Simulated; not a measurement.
# SrPd₅ seen along its three axes

SrPd₅, hexagonal, space group P6/mmm (No. 191); a = 5.300 Å and c = 4.317 Å. The picture shows the structure after relaxing cell and atoms with LDA.

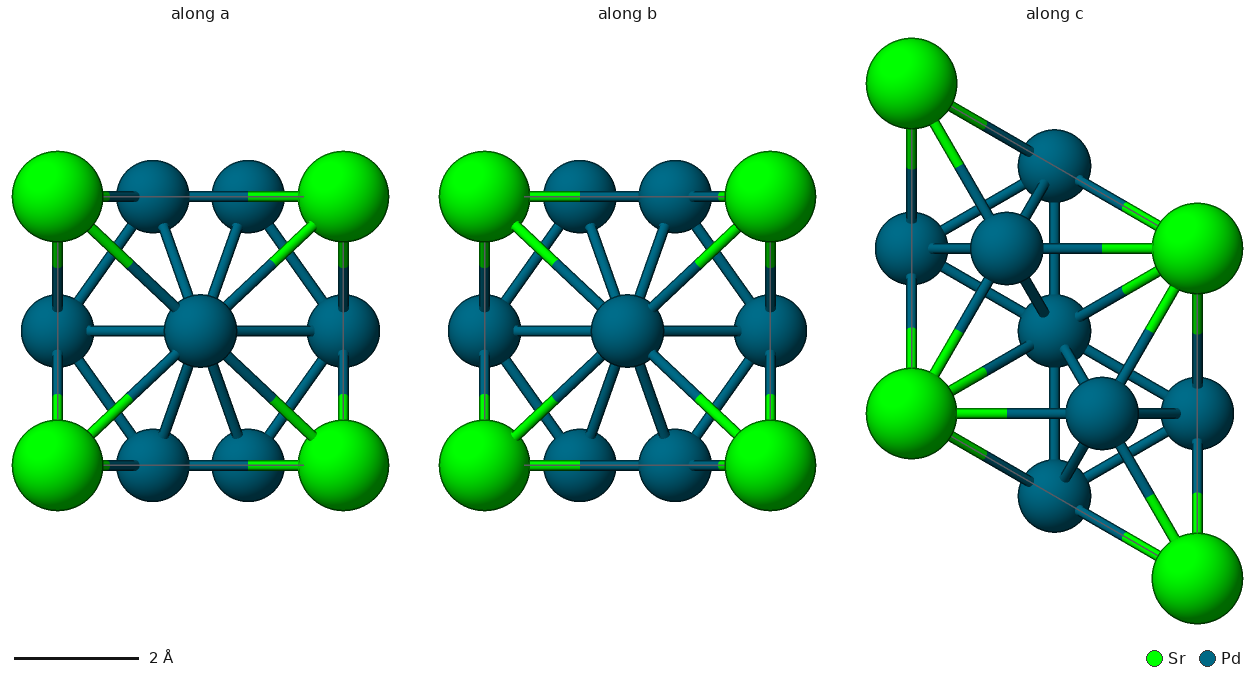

Down c the outline of the cell is a rhombus with angles of 60° and 120°, 5.30 Å on a side. The other two views show the cell's height c = 4.32 Å.

Atoms that lie behind one another merge in such a view: the 17 balls drawn show at 11 places down a, 11 places down b and 11 places down c.

The structure is taken as given: this run doesn't tell whether it is the form that the compound takes at room conditions.

Run time: 79 s on 1 thread of Arm Neoverse V1, shared host (cell relaxation, LDA, SrPd5, 6 atoms, k-mesh 8×8×9, cutoff 420 eV).
